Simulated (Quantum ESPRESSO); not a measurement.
**Magnetic state of GdNi2 from several starts**

Does GdNi2 prefer parallel or opposed moments, or none?

Method: PBE with U = 6 eV on Gd f (atomic projectors); plane waves with SSSP 1.3 efficiency PBE potentials, no spin-orbit coupling, in Quantum ESPRESSO 7.5.

### Step 1. The structure

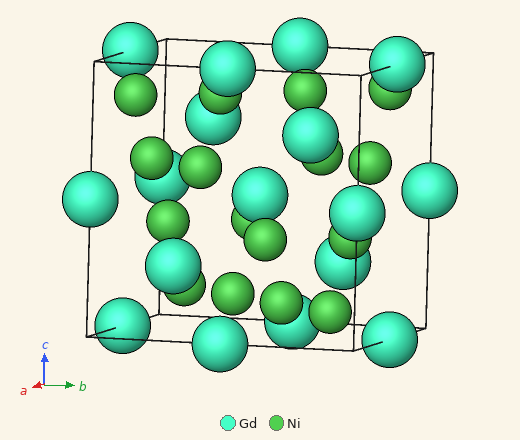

Start, viewed slightly off an axis; gadolinium teal, nickel green. This picture shows the conventional cell, with its axes. Some periodic images of atoms are drawn too.

The cell comes from Materials Project 2023-11-01, a database of computed structures, and need not be the stable phase.

### Step 2. Run 1, typed as ferro ++++++

The signs are those of the starting moments on the seeded atoms, the atoms that are given a moment.

Contents of pw.in:

```
&CONTROL
  calculation = 'scf'
  prefix = 'pwscf'
  outdir = './tmp'
  pseudo_dir = './pseudo'
  disk_io = 'nowf'
/
&SYSTEM
  ibrav = 0
  celldm(1) = 8
  nat = 6
  ntyp = 2
  ecutwfc = 50
  ecutrho = 400
  nbnd = 76
  occupations = 'smearing'
  smearing = 'fd'
  degauss = 0.00367493
  nspin = 2
  starting_magnetization(1) = 0.3889
  starting_magnetization(2) = 0.0556
/
&ELECTRONS
  conv_thr = 1.2d-08
  electron_maxstep = 150
  mixing_beta = 0.3
/
ATOMIC_SPECIES
Gd    157.2500 Gd.paw.z_18.atompaw.wentzcovitch.v1.2.upf
Ni     58.6934 ni_pbe_v1.4.uspp.F.UPF
CELL_PARAMETERS alat
   0.0000000000000    0.8440167412923    0.8440167412923
   0.8440167412923    0.0000000000000    0.8440167412923
   0.8440167412923    0.8440167412923    0.0000000000000
ATOMIC_POSITIONS crystal
Gd      0.0000000000    0.0000000000    0.0000000000
Gd      0.2500000000    0.2500000000    0.2500000000
Ni      0.6250000000    0.6250000000    0.6250000000
Ni      0.1250000000    0.6250000000    0.6250000000
Ni      0.6250000000    0.1250000000    0.6250000000
Ni      0.6250000000    0.6250000000    0.1250000000
K_POINTS automatic
8 8 8 0 0 0
HUBBARD {atomic}
U Gd-4f 6.0000
```

Command:

```
$ OMP_NUM_THREADS=1 mpirun -n 4 pw.x -nk 4 -in pw.in > pw.out
```

The log of the run:

```text
Program PWSCF v.7.5 starts

     file Gd.paw.z_18.atompaw.wentzcovitch.v1.2.upf: wavefunction(s)  6S 0P 5D 0D 4F 0F renormalized
     Message from routine setup:
     using ibrav=0 with symmetry is DISCOURAGED, use correct ibrav instead

     K-points division:     npool     =       4
     Subspace diagonalization in iterative solution of the eigenvalue problem:

     G-vector sticks info
     --------------------
     sticks:   dense  smooth     PW     G-vecs:    dense   smooth      PW
     Sum        2527    1261    367                83227    29603    4645

     Using Slab Decomposition

     bravais-lattice index     =            0
     lattice parameter (alat)  =       8.0000  a.u.
     unit-cell volume          =     615.6773 (a.u.)^3
     number of atoms/cell      =            6
     number of atomic types    =            2
     number of electrons       =       108.00
     number of Kohn-Sham states=           76
     kinetic-energy cutoff     =      50.0000  Ry
     charge density cutoff     =     400.0000  Ry
     scf convergence threshold =      1.2E-08
     mixing beta               =       0.3000
     number of iterations used =            8  plain     mixing
     Exchange-correlation=  SLA  PW   PBX  PBC
                           (   1   4   3   4   0   0   0)
     Hubbard projectors: atomic
     Hubbard parameters of DFT+U (Dudarev formulation) in eV:
     U(Gd-4f) =  6.0000

     Internal variables: lda_plus_u =T, lda_plus_u_kind = 0

     Internal variables: orbital_resolved =F, hub_pot_fix =F, apply_U = F

     celldm(1)=   8.000000  celldm(2)=   0.000000  celldm(3)=   0.000000
     celldm(4)=   0.000000  celldm(5)=   0.000000  celldm(6)=   0.000000

     crystal axes: (cart. coord. in units of alat)
               a(1) = (   0.000000   0.844017   0.844017 )
               a(2) = (   0.844017   0.000000   0.844017 )
               a(3) = (   0.844017   0.844017   0.000000 )

     reciprocal axes: (cart. coord. in units 2 pi/alat)
               b(1) = ( -0.592405  0.592405  0.592405 )
               b(2) = (  0.592405 -0.592405  0.592405 )
               b(3) = (  0.592405  0.592405 -0.592405 )

     PseudoPot. # 1 for Gd read from file:
     Gd.paw.z_18.atompaw.wentzcovitch.v1.2.upf
     Pseudo is Projector augmented-wave + core cor, Zval = 18.0
     Generated using ATOMPAW code
     Shape of augmentation charge: BESSEL
     Using radial grid of 1110 points,  8 beta functions with:
                l(1) =   0
                l(2) =   0
                l(3) =   1
                l(4) =   1
                l(5) =   2
                l(6) =   2
                l(7) =   3
                l(8) =   3
     Q(r) pseudized with 0 coefficients

     PseudoPot. # 2 for Ni read from file:
     ni_pbe_v1.4.uspp.F.UPF
     Pseudo is Ultrasoft + core correction, Zval = 18.0
     Generated by new atomic code, or converted to UPF format
     Using radial grid of  865 points,  6 beta functions with:
                l(1) =   0
                l(2) =   0
                l(3) =   1
                l(4) =   1
                l(5) =   2
                l(6) =   2
     Q(r) pseudized with 10 coefficients,  rinner =    0.980   0.980   0.980
                                                       0.980   0.980

     atomic species   valence    mass     pseudopotential
     Gd               18.00   157.25000     Gd( 1.00)
     Ni               18.00    58.69340     Ni( 1.00)

     Starting magnetic structure
     atomic species   magnetization
     Gd              0.389
     Ni              0.056

     48 Sym. Ops., with inversion, found (24 have fractional translation)

   Cartesian axes

     site n.     atom                  positions (alat units)
         1        Gd     tau(   1) = (   0.0000000   0.0000000   0.0000000  )
         2        Gd     tau(   2) = (   0.4220084   0.4220084   0.4220084  )
         3        Ni     tau(   3) = (   1.0550209   1.0550209   1.0550209  )
         4        Ni     tau(   4) = (   1.0550209   0.6330126   0.6330126  )
         5        Ni     tau(   5) = (   0.6330126   1.0550209   0.6330126  )
         6        Ni     tau(   6) = (   0.6330126   0.6330126   1.0550209  )

     number of k points=    29  Fermi-Dirac smearing, width (Ry)=  0.0037
                       cart. coord. in units 2pi/alat
        k(    1) = (   0.0000000   0.0000000   0.0000000), wk =   0.0019531
        k(    2) = (   0.0740507   0.0740507  -0.0740507), wk =   0.0156250
        k(    3) = (   0.1481013   0.1481013  -0.1481013), wk =   0.0156250
        k(    4) = (   0.2221520   0.2221520  -0.2221520), wk =   0.0156250
        k(    5) = (  -0.2962027  -0.2962027   0.2962027), wk =   0.0078125
        [... 24 further k-points ...]

     Dense  grid:    83227 G-vectors     FFT dimensions: (  64,  64,  64)

     Smooth grid:    29603 G-vectors     FFT dimensions: (  48,  48,  48)

     Check: negative core charge=   -0.000007
     Generating pointlists ...
     new r_m :   0.2887 (alat units)  2.3094 (a.u.) for type    1
     new r_m :   0.2462 (alat units)  1.9695 (a.u.) for type    2

     Initial potential from superposition of free atoms

     starting charge      99.9897, renormalised to     108.0000

     STARTING HUBBARD OCCUPATIONS:

     =================== HUBBARD OCCUPATIONS ===================
     ------------------------ ATOM    1 ------------------------
     Tr[ns(  1)] (up, down, total) =   7.00000  0.00000  7.00000
     Atomic magnetic moment for atom   1 =   7.00000
     [... lines left out ...]
     ------------------------ ATOM    2 ------------------------
     Tr[ns(  2)] (up, down, total) =   7.00000  0.00000  7.00000
     Atomic magnetic moment for atom   2 =   7.00000
     [... lines left out ...]
     Number of occupied Hubbard levels =   14.0000

     Atomic wfc used for Hubbard projectors are NOT orthogonalized

     Starting wfcs are  116 randomized atomic wfcs
     Checking if some PAW data can be deallocated...

     Self-consistent Calculation

     iteration #  1     ecut=    50.00 Ry     beta= 0.30
     Davidson diagonalization with overlap
     ethr =  1.00E-02,  avg # of iterations =  3.7

     =================== HUBBARD OCCUPATIONS ===================
     ------------------------ ATOM    1 ------------------------
     Tr[ns(  1)] (up, down, total) =   6.77482  0.12508  6.89991
     Atomic magnetic moment for atom   1 =   6.64974
     [... lines left out ...]
     ------------------------ ATOM    2 ------------------------
     Tr[ns(  2)] (up, down, total) =   6.77482  0.12508  6.89991
     Atomic magnetic moment for atom   2 =   6.64974
     [... lines left out ...]
     Number of occupied Hubbard levels =   13.7998

     total energy              =   -2707.36875042 Ry
     estimated scf accuracy    <     113.70896010 Ry

     total magnetization       =    17.08 Bohr mag/cell
     absolute magnetization    =    17.08 Bohr mag/cell

     iteration #  2     ecut=    50.00 Ry     beta= 0.30
     Davidson diagonalization with overlap
     ethr =  1.00E-02,  avg # of iterations =  3.1

     total energy              =   -2720.62529318 Ry
     estimated scf accuracy    <     154.12445623 Ry

     total magnetization       =     0.96 Bohr mag/cell
     absolute magnetization    =     1.12 Bohr mag/cell

     iteration #  3     ecut=    50.00 Ry     beta= 0.30
     Davidson diagonalization with overlap
     ethr =  1.00E-02,  avg # of iterations =  2.9

     total energy              =   -2729.61158747 Ry
     estimated scf accuracy    <      79.09965371 Ry

     total magnetization       =     8.63 Bohr mag/cell
     absolute magnetization    =     8.64 Bohr mag/cell

     [... further iterations left out ...]

     iteration # 18     ecut=    50.00 Ry     beta= 0.30
     Davidson diagonalization with overlap
     ethr =  7.83E-08,  avg # of iterations =  1.1

     total energy              =   -2741.26166544 Ry
     estimated scf accuracy    <       0.00000667 Ry

     total magnetization       =    14.17 Bohr mag/cell
     absolute magnetization    =    15.28 Bohr mag/cell

     iteration # 19     ecut=    50.00 Ry     beta= 0.30
     Davidson diagonalization with overlap
     ethr =  6.18E-09,  avg # of iterations =  2.0

     total energy              =   -2741.26166781 Ry
     estimated scf accuracy    <       0.00000012 Ry

     total magnetization       =    14.17 Bohr mag/cell
     absolute magnetization    =    15.29 Bohr mag/cell

     iteration # 20     ecut=    50.00 Ry     beta= 0.30
     Davidson diagonalization with overlap
     ethr =  1.11E-10,  avg # of iterations =  3.7

     total energy              =   -2741.26166784 Ry
     estimated scf accuracy    <       0.00000005 Ry

     total magnetization       =    14.17 Bohr mag/cell
     absolute magnetization    =    15.29 Bohr mag/cell

     iteration # 21     ecut=    50.00 Ry     beta= 0.30
     Davidson diagonalization with overlap
     ethr =  4.98E-11,  avg # of iterations =  2.1

     Magnetic moment per site  (integrated on atomic sphere of radius R)
     atom   1 (R=0.289)  charge= 15.6680  magn=  7.1229
     atom   2 (R=0.289)  charge= 15.6680  magn=  7.1229
     atom   3 (R=0.246)  charge= 16.7804  magn= -0.1354
     atom   4 (R=0.246)  charge= 16.7804  magn= -0.1354
     atom   5 (R=0.246)  charge= 16.7804  magn= -0.1354
     atom   6 (R=0.246)  charge= 16.7804  magn= -0.1354

     End of self-consistent calculation

     =================== HUBBARD OCCUPATIONS ===================
     ------------------------ ATOM    1 ------------------------
     Tr[ns(  1)] (up, down, total) =   7.00934  0.03945  7.04879
     Atomic magnetic moment for atom   1 =   6.96989
     [... lines left out ...]
     ------------------------ ATOM    2 ------------------------
     Tr[ns(  2)] (up, down, total) =   7.00934  0.03945  7.04879
     Atomic magnetic moment for atom   2 =   6.96989
     [... lines left out ...]
     Number of occupied Hubbard levels =   14.0976

     [... lines left out ...]
     the Fermi energy is    17.7609 ev

!    total energy              =   -2741.26166789 Ry
     estimated scf accuracy    <          4.5E-09 Ry
     smearing contrib. (-TS)   =      -0.00165706 Ry
     internal energy E=F+TS    =   -2741.26001082 Ry

     The total energy is F=E-TS. E is the sum of the following terms:
     one-electron contribution =   -1022.98143867 Ry
     hartree contribution      =     589.06892014 Ry
     xc contribution           =    -189.77559824 Ry
     ewald contribution        =   -1186.31159230 Ry
     Hubbard energy            =       0.01317532 Ry
     one-center paw contrib.   =    -931.27347707 Ry

     total magnetization       =    14.17 Bohr mag/cell
     absolute magnetization    =    15.29 Bohr mag/cell

     convergence has been achieved in  21 iterations

=------------------------------------------------------------------------------=
   JOB DONE.
=------------------------------------------------------------------------------=
```

Run time: 5 min. Hardware: 4 MPI ranks of Arm Neoverse V1, shared host; peak memory 1.5 GiB.

Spin moment in the atom's sphere by atom:

```csv
atom,spin moment in the atom's sphere (μB)
Gd1,7.12
Gd2,7.12
Ni3,-0.14
Ni4,-0.14
Ni5,-0.14
Ni6,-0.14
```

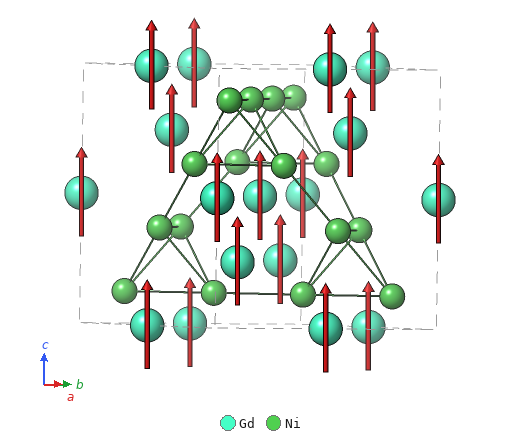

Spin moment in the atom's sphere as arrows, the longest 7.12 μB. Up and down stand for the sign. Arrows give size and sign along the axis of quantisation, drawn up and down the page. Some periodic images of atoms are drawn too.

Numbers from this step:

* smearing term TS: 0.02255 eV
* magnetization: 14.17 μB
* absolute magnetization: 15.29 μB
* final state: ferromagnetic

The typed signs were not kept.

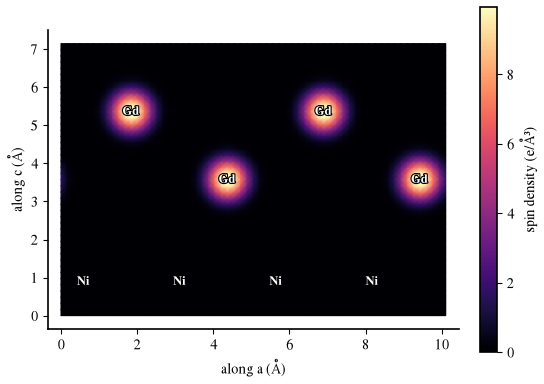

Spin density in the ac plane of a cell with a along [110], b along [-110] and c along [001] of the cube at fractional y = 0.000, with atoms of Gd and Ni within 0.2 Å of it. The map starts off the cell's origin, so that atoms lie inside it.

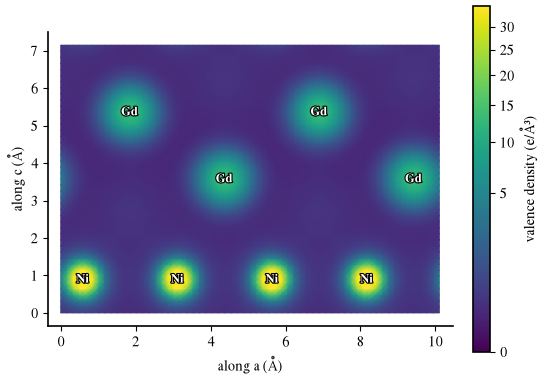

Valence density in the ac plane of a cell with a along [110], b along [-110] and c along [001] of the cube at fractional y = 0.000, with atoms of Gd and Ni within 0.2 Å of it. It is the smooth field of the valence electrons, not physical close to the nuclei. The map starts off the cell's origin, so that atoms lie inside it. The colour scale is stretched toward low values.

(Part 1 of 2 ends here.)

[Logs and program files are shortened in this print: banners, set-up blocks, solver, clock and traceback lines can be left out without a mark of their own.]

[Logs are printed without paths, hosts, clocks, repeated set-up lines and the standing remarks that a program may print on its own settings, such as how far it seeks lower states.]

[Hosts, paths, dates, database ids (printed as entryN), source tags and the programs' standing remarks are cut or masked in the printed files.]

[Where a cell is said to come from a database of computed structures, the database is the Materials Project.]
